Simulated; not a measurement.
# Infrared lines of Ca₂Si

Ca₂Si (space group Fm3̄m, No. 225), a = 7.002 Å. The modes were computed with LDA by linear response (a plane-wave cutoff of 420 eV and 8 × 8 × 8 k-points), at the computed lattice constants. Each line is drawn with a width of 8 cm⁻¹, chosen for the plot; the lines are those of transverse modes, and the longitudinal ones of polar modes lie higher.

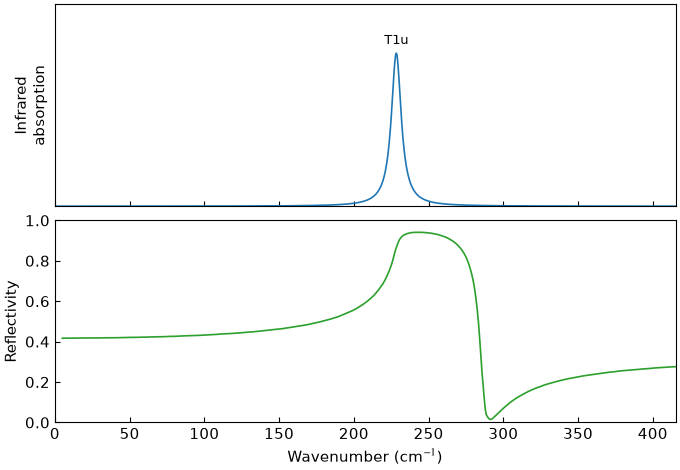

## Questions

1. At which wavenumber is the strongest infrared line?
2. How many lines does the infrared spectrum show, counting those above 3 % of the strongest?

## Answers

1. 228.4 cm⁻¹.
2. One, although there are 6 optical modes at the zone centre.

| frequency (cm⁻¹) | modes | symmetry | infrared (strongest = 100) |
| --- | --- | --- | --- |
| 195.3 | 3 | T2g | 0 |
| 228.4 | 3 | T1u | 100 |

More than 80 % of the light is reflected from about 225 to 275 cm⁻¹: the reststrahlen band. The reflectivity treats each mode as an oscillator whose damping is assumed to be 2 % of its frequency.

Whether Ca₂Si takes this structure at room conditions isn't tested here.

The run (DFPT phonons, LDA, Ca2Si, 3 atoms, k-mesh 8×8×8, cutoff 420 eV) took 43 s on 2 threads of Arm Neoverse V2, shared host.
